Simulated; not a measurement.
# RbBr (Fm-3m): band gap by G0W0 on HSE06, part 2 of 2

Wanted: the gap of RbBr (Fm-3m) with a many-body correction, and the time that it takes.

HSE06, then G0W0 on it, plane waves, PAW. Known limits of the many-body steps: finite bands, screening cutoff and k mesh; no spin-orbit coupling in G0W0.

So far. Step 2 (The starting point: HSE06): Over mesh and listed points the gap is 5.521 eV, direct, at k = Γ.

The database entry behind the starting cell differs from later determinations by our own check (about 0.5 % short), so it need not match the best structure at ambient conditions.

In doubt: masses and optical values from hybrid runs of this build are listed as unsure (step 3), which bears on the screening that GW takes from such a start.

**3. G0W0 on the 4×4×4 mesh**

G0W0 replaces the xc potential by a self-energy built once from the orbitals of the start. Levels are corrected in the window of bands that the input names, at points of the mesh.

This step: G0W0 on HSE06, plane waves, PAW; PAW set soft_1.

Contents of input.yaml:

```yaml
crystal:
  lattice:
    - [0.0, 3.427, 3.427]
    - [3.427, 0.0, 3.427]
    - [3.427, 3.427, 0.0]
  atoms:
    - { symbol: Rb, position: [0.0, 0.0, 0.0] }
    - { symbol: Br, position: [0.5, 0.5, 0.5] }
kpoints:
  mp_grid: { grid: [4, 4, 4] }
hamiltonian:
  xc: hse06
  pseudopotentials: { kind: paw, paw: { folder: soft_1 } }
scf:
  occupations: { method: fixed }
gw:
  n_empty_bands: 240
  ecut_chi: 120
  qp_bands: [v2, c2]
  qp_kpoints: band_edges
  screening: { model: contour_deformation }
```

On the command line:

```console
dft run input.yaml --threads 24 --pin off --max-ram 82944MiB --backend cuda --events-out ev --progress --plain --runs-dir out --devices 1 --max-vram 78GiB
```

Numbers of over 12 decimals in the logs are rounded to 6 here.

The program printed:

```text
GPUs: using 1 of 1 available (devices: 1).
[...]
Crystal: 2 atoms, lattice volume = 80.496 Å³
Basis set: ecut = 420 eV, 1591 PW (Γ)
Bands: 12, of which v1, the nominal top of the filled ones, is band 8 counted from 1 (7 counted from 0)
Symmetry: 48 space group operations
[...]
k-points: 8 of 64
[...]
SCF iter   1: F=—  HF=-6054.591541 eV  |F-HF|=—  |Δ(HF+E_count)|=         —  Δρ=2.82e-2  dr2=1.28e0  ethr=1.00e-1  ⟨swp⟩=6.5  Hψ=347  notcnv=0
[...]
SCF iter   4: F=-6054.079516 eV  HF=-6054.078616 eV  |F-HF|=9.00e-4  |Δ(HF+E_count)|=   5.89e-3  Δρ=1.14e-3  dr2=1.35e-3  ethr=5.64e-5  ⟨swp⟩=3.6  Hψ=270  notcnv=0
SCF 1 stopped early in 4 iterations: F = -6054.079516 eV  dr2 = 1.35e-3
[...]
Frozen-core exchange: fock
SCF iter   1: F=—  HF=-6058.581788 eV  |F-HF|=—  |Δ(HF+E_count)|=         —  Δρ=2.98e-3  dr2=8.66e-3  ethr=8.46e-5  ⟨swp⟩=5.0  Hψ=375  notcnv=0
[...]
SCF iter   2: F=—  HF=-6058.581251 eV  |F-HF|=—  |Δ(HF+E_count)|=   5.37e-4  Δρ=1.10e-3  dr2=8.74e-4  ethr=4.92e-5  ⟨swp⟩=3.6  Hψ=270  notcnv=0
[...]
SCF iter   5: F=-6058.582906 eV  HF=-6058.582906 eV  |F-HF|=7.43e-8  |Δ(HF+E_count)|=   1.42e-5  Δρ=1.43e-5  dr2=2.28e-7  ethr=5.73e-9  ⟨swp⟩=4.9  Hψ=356  notcnv=0  defer=1
SCF 2 stopped early in 5 iterations: F = -6058.582906 eV  dr2 = 2.28e-7
hybrid outer 1: dexx = +2.120e-3 eV, tail = 4.25e-6 eV
[...]
Frozen-core exchange: fock
SCF iter   1: F=—  HF=-6058.583015 eV  |F-HF|=—  |Δ(HF+E_count)|=         —  Δρ=1.41e-5  dr2=5.17e-8  ethr=1.33e-7  ⟨swp⟩=3.4  Hψ=264  notcnv=0
[...]
SCF iter   2: F=-6058.583015 eV  HF=-6058.583015 eV  |F-HF|=3.52e-9  |Δ(HF+E_count)|=  3.35e-10  Δρ=5.97e-6  dr2=9.06e-9  ethr=3.19e-10  ⟨swp⟩=4.1  Hψ=325  notcnv=0
SCF 3 converged in 2 iterations: F = -6058.583015 eV  dr2 = 9.06e-9
[...]
NSCF: frozen V_eff on 8 k-points
Exchange-term sweep: 0 of 8 (spin, k) points
Exchange-term sweep: 1 of 8 (spin, k) points
Exchange-term sweep: 2 of 8 (spin, k) points
Exchange-term sweep: 3 of 8 (spin, k) points
Exchange-term sweep: 4 of 8 (spin, k) points
Exchange-term sweep: 5 of 8 (spin, k) points
Exchange-term sweep: 6 of 8 (spin, k) points
Exchange-term sweep: 7 of 8 (spin, k) points
Exchange-term sweep: 8 of 8 (spin, k) points
G₀W₀ screening: q 1/8
[... further progress lines ...]
[...]
Free energy (F): -6058.583015 eV
Frozen-core exchange: fock
[...]
Internal energy: -6058.583015 eV  (E = F + TS)
E sigma→0 (E₀):  -6058.583015 eV
Fermi energy:    0.385346 eV
[...]
--- Band table (eV; the first three rows and the last of 8) ---
[...]
guard bands above this table: 2 of the run's 12 bands. The solve was not asked for them (output.publish_guard_bands: true or output.eigenvalues: true publishes all)
--- G₀W₀: contour deformation, 6 samples at zero and on the imaginary axis and 2 off it, 64 q-points, 240 empty bands' worth ---
  eigenvalues of the whole cell's RPA ε∞ on this k-mesh (on a slab, of 1 + 4πα/V) = 2.1441, 2.1441, 2.1441; static W/v taken at q = 0 is 0.466391
  bands read: the sum over 248 bands ends inside a degenerate multiplet in 2 slots, whose members it reads at an even weight; the widest, k=0: bands 247 to 249 (counted from 1) at 2/3 each
  gw.qp_kpoints: band_edges: 8 of 8 stored k-points solved, in 1 pass; an edge of the gap read off the rows below is read off those points alone
    ik  band        ε_KS         Σx   Σc(E_QP)       V_xc       Z   E_QP_lin       E_QP  E_QP is
     0     7      0.3853   -19.3670     1.7056   -16.3368  0.8304    -0.9554    -0.9391  root
     0     8      0.3853   -19.3670     1.7056   -16.3368  0.8304    -0.9554    -0.9391  root
     0     9      5.9063    -4.0184    -2.7861    -7.2832  0.8813     6.3863     6.3849  root
     0    10      8.9212    -3.6173    -2.9508    -7.3477  0.8750     9.7049     9.7007  root
     1     7      0.1946   -19.0417     1.7263   -15.9716  0.8295    -1.1664    -1.1491  root
     1     8      0.1946   -19.0417     1.7263   -15.9716  0.8295    -1.1664    -1.1491  root
     1     9      7.1913    -4.6528    -2.8437    -8.0312  0.8753     7.7279     7.7261  root
     1    10      8.7435    -3.6312    -2.9095    -7.1886  0.8727     9.3946     9.3915  root
     2     7      0.0175   -18.7760     1.7514   -15.6623  0.8285    -1.3631    -1.3447  root
     2     8      0.0175   -18.7760     1.7514   -15.6623  0.8285    -1.3631    -1.3447  root
     2     9      8.3423    -3.6004    -2.8079    -6.8989  0.8753     8.8347     8.8330  root
     2    10      9.3602    -5.0524    -3.0585    -8.7818  0.8614    10.0350    10.0311  root
     3     7      0.2816   -19.2497     1.7178   -16.1937  0.8303    -1.0736    -1.0567  root
     3     8      0.2816   -19.2497     1.7178   -16.1937  0.8303    -1.0736    -1.0567  root
     3     9      7.3033    -4.5307    -2.8903    -7.9921  0.8755     7.8765     7.8744  root
     3    10      7.8010    -3.0567    -2.8038    -6.4769  0.8785     8.4200     8.4174  root
     4     7      0.0199   -18.8717     1.7494   -15.7550  0.8294    -1.3658    -1.3474  root
     4     8      0.1161   -19.0083     1.7409   -15.9124  0.8294    -1.2567    -1.2389  root
     4     9      8.0072    -3.3345    -2.8136    -6.7370  0.8765     8.5985     8.5961  root
     4    10      8.9472    -4.6594    -3.0040    -8.2895  0.8680     9.5764     9.5734  root
     5     7      0.0335   -18.8223     1.7511   -15.7109  0.8285    -1.3451    -1.3268  root
     5     8      0.1266   -19.0225     1.7310   -15.9332  0.8304    -1.2494    -1.2317  root
     5     9      8.3395    -4.6169    -2.9310    -8.1407  0.8709     8.9348     8.9323  root
     5    10      8.7463    -3.6433    -2.8903    -7.1391  0.8719     9.3545     9.3518  root
     6     7      0.2154   -19.2455     1.7319   -16.1657  0.8302    -1.1498    -1.1326  root
     6     8      0.2154   -19.2455     1.7319   -16.1657  0.8302    -1.1498    -1.1326  root
     6     9      7.1337    -2.9464    -2.7242    -6.2403  0.8806     7.7055     7.7034  root
     6    10      8.8022    -4.3137    -3.0631    -8.0840  0.8746     9.5128     9.5094  root
     7     7      0.0199   -18.9565     1.7487   -15.8348  0.8304    -1.3714    -1.3531  root
     7     8      0.0199   -18.9565     1.7487   -15.8348  0.8304    -1.3714    -1.3531  root
     7     9      8.6602    -3.6641    -2.8872    -7.1642  0.8721     9.2760     9.2732  root
     7    10      8.6602    -3.6641    -2.8872    -7.1642  0.8721     9.2760     9.2732  root
```

Wall time 6.8 s (1 × NVIDIA GB200 (shared by 2 runs) with 24 threads of Arm Neoverse V2, shared host); peak memory 1.2 GiB.

Numbers from this step:

```
bands summed                                    : 248
RPA ε∞ on this mesh (eigenvalues)               : 2.144, 2.144, 2.144
plane waves in the screening matrix             : 259
q-points in the mesh                            : 64
G0W0 gap over the corrected points              : 7.324 eV
k of the valence top                            : 0, 0, 0
k of the conduction bottom                      : 0, 0, 0
starting gap on the mesh                        : 5.521 eV
Z at the valence top                            : 0.8304
Z at the conduction bottom                      : 0.8813
least direct G0W0 gap over the corrected points : 7.324 eV
```

Over all 8 irreducible mesh points the G0W0 gap is 7.324 eV, direct, at k = Γ. The HSE06 gap of this run on the mesh is 5.521 eV. The two states that bound the G0W0 gap lie that far apart at the start, so the correction of the gap is 7.324 − 5.521 = +1.803 eV.

Labels follow the order of the start: v1 is the top filled band, c1 the lowest empty one; levels that stay degenerate share a row, the window can cut a multiplet, doubted levels are not marked in this list, bands outside the window were not corrected, and the list may be a part of the corrected levels. The levels before and after the correction (eV, zero at the valence-band top of each column):

|  | conduction bottom | valence top |
| --- | --- | --- |
| HSE06 | 5.52 | 0.00 |
| G0W0 | 7.32 | 0.00 |

|  | level | occupation | energy (eV) |
| --- | --- | --- | --- |
| HSE06 | Γ v2-v1 | 2 | 0.000 |
| HSE06 | Γ c1 | 0 | 5.521 |
| HSE06 | Γ c2 | 0 | 8.536 |
| G0W0 | Γ v2-v1 | 2 | 0.000 |
| G0W0 | Γ c1 | 0 | 7.324 |
| G0W0 | Γ c2 | 0 | 10.640 |

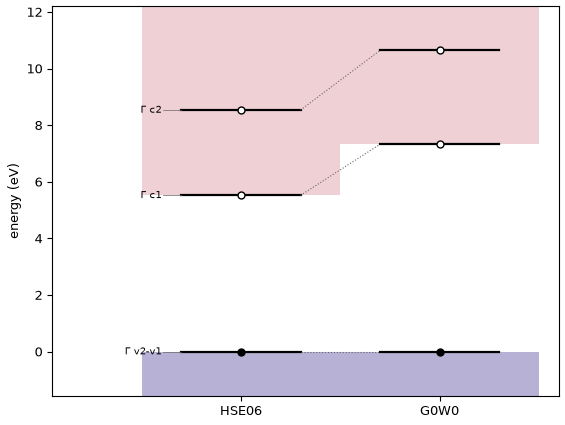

Levels before and after the correction. Shaded: valence and conduction bands. Filled marks are occupied levels, open marks empty ones.

The parts of the quasiparticle energy for the two states that bound the G0W0 gap, in eV on the run's own scale (QP = start + Σx + Σc − Vxc, with Σc at the quasiparticle energy):

| edge | k | band | start | Σx | Σc | Vxc | Z | QP |
| --- | --- | --- | --- | --- | --- | --- | --- | --- |
| valence top | Γ | 7 | 0.385 | −19.367 | 1.706 | −16.337 | 0.830 | −0.939 |
| conduction bottom | Γ | 9 | 5.906 | −4.018 | −2.786 | −7.283 | 0.881 | 6.385 |

For a hybrid start, Vxc holds its share of exact exchange.

**4. Side by side**

Each gap is the least one over the points named; times are wall times on shared hosts, not benchmarks. A G0W0 time includes the run's own self-consistent start. Runs with listed points see these and the mesh alone, so an edge that moves elsewhere is missed.

| level | mesh | files, cutoff | bands summed, screening | points | gap (eV) | valence top | conduction bottom | least direct gap (eV) | time |
| --- | --- | --- | --- | --- | --- | --- | --- | --- | --- |
| HSE06 | 4×4×4 | soft_1 PAW, 420 eV | - | mesh and listed points | 5.521 | Γ | Γ | 5.521 | 3 s |
| G0W0@HSE06 | 4×4×4 | soft_1 PAW, 420 eV | 248, 120 eV | all 8 irreducible mesh points | 7.324 | Γ | Γ | 7.324 | 6.8 s |

**5. Summary of results**

| Quantity | Value |
| --- | --- |
| HSE06 gap over mesh and listed points | 5.521 eV, direct, at k = Γ |
| G0W0@HSE06 gap over all 8 irreducible mesh points | 7.324 eV, direct, at k = Γ |
| GW settings | 4×4×4 mesh, 240 empty bands, screening to 120 eV, PAW set soft_1 files |
| known limits | finite bands, screening cutoff and k mesh; no spin-orbit coupling in G0W0 |

What this shows: Over all 8 irreducible mesh points the G0W0 gap is 7.324 eV, direct, at k = Γ. The HSE06 gap of this run on the mesh is 5.521 eV. The two states that bound the G0W0 gap lie that far apart at the start, so the correction of the gap is 7.324 − 5.521 = +1.803 eV. The valence state moves by −0.939 − 0.385 = −1.324 eV and the conduction state by 6.385 − 5.906 = +0.479 eV, on the run's own scale; how far single levels stand from their limit in bands is not shown. Both edges that HSE06 shows over mesh and listed points lie at k points where levels were corrected. Levels at other points were not corrected, so a lower G0W0 gap elsewhere in the zone is not ruled out. No second run with other bands and screening cutoff is shown, so the distance to the basis limit is not known. On another start, G0W0@PBE runs of this series (4×4×4 mesh, soft_1 PAW; not shown as steps) give 6.539 eV with 92 bands and 60 eV, 6.789 eV with 248 bands and 120 eV and 6.906 eV with 524 bands and 200 eV. G0W0 on other starts in this series, not shown as steps and not all at these settings: 6.789 eV on PBE (4×4×4, soft_1 PAW, 248 bands, 120 eV) and 7.540 eV on PBE0 (4×4×4, soft_1 PAW, 248 bands, 120 eV). Two runs of this series at another level, not shown as steps, test spin-orbit coupling. PBE+SOC against PBE: 4.203 − 4.364 = −0.161 eV, with the same mesh, set of files (read in its fully relativistic form for the spin-orbit run) and cutoff, and both edges at the same k points. The spin-orbit run sees mesh and listed points alone, so its gap is an upper bound: the coupling can move an edge off these points, and the change over the zone, its sign included where it is small, is not known. What spin-orbit coupling does to the G0W0 levels was not computed, so no sum with the G0W0 gap is formed. The G0W0 runs are scalar-relativistic. No pair of G0W0 runs that differ in the mesh alone is shown (4×4×4 is a supercell whose nearest images lie 19 Å apart), so the error from the mesh is not known here. G0W0 is shown with one set of atomic data (soft_1 PAW), so the error from the files is not known here.

[Paths, hosts, dates, memory and timing lines, banners, echoed tables and standing remarks are left out of the program output.]

[Logs are printed without paths, hosts, clocks, repeated set-up lines and the standing remarks that a program may print on its own settings, such as how far it seeks lower states.]

[Runs of the session that timed out or met a known fault of the program may be left out.]

[Cells called generated may have been cut or substituted from an entry of the Crystallography Open Database or the Materials Project.]

[Hosts, paths, dates, database ids (printed as entryN), source tags and the programs' standing remarks are cut or masked in the printed files.]

[Where an RPA ε∞ is given, it is that of the G0W0 mesh and is not shown converged in it. Names of k-points follow the symmetry that the program found, which can be lower than the space group named. Band edges on a path are those of the sampled points; other points can move an edge, and change direct to indirect where valleys lie close.]

[Hybrid gaps are those of their k-mesh and are not shown converged in it.]
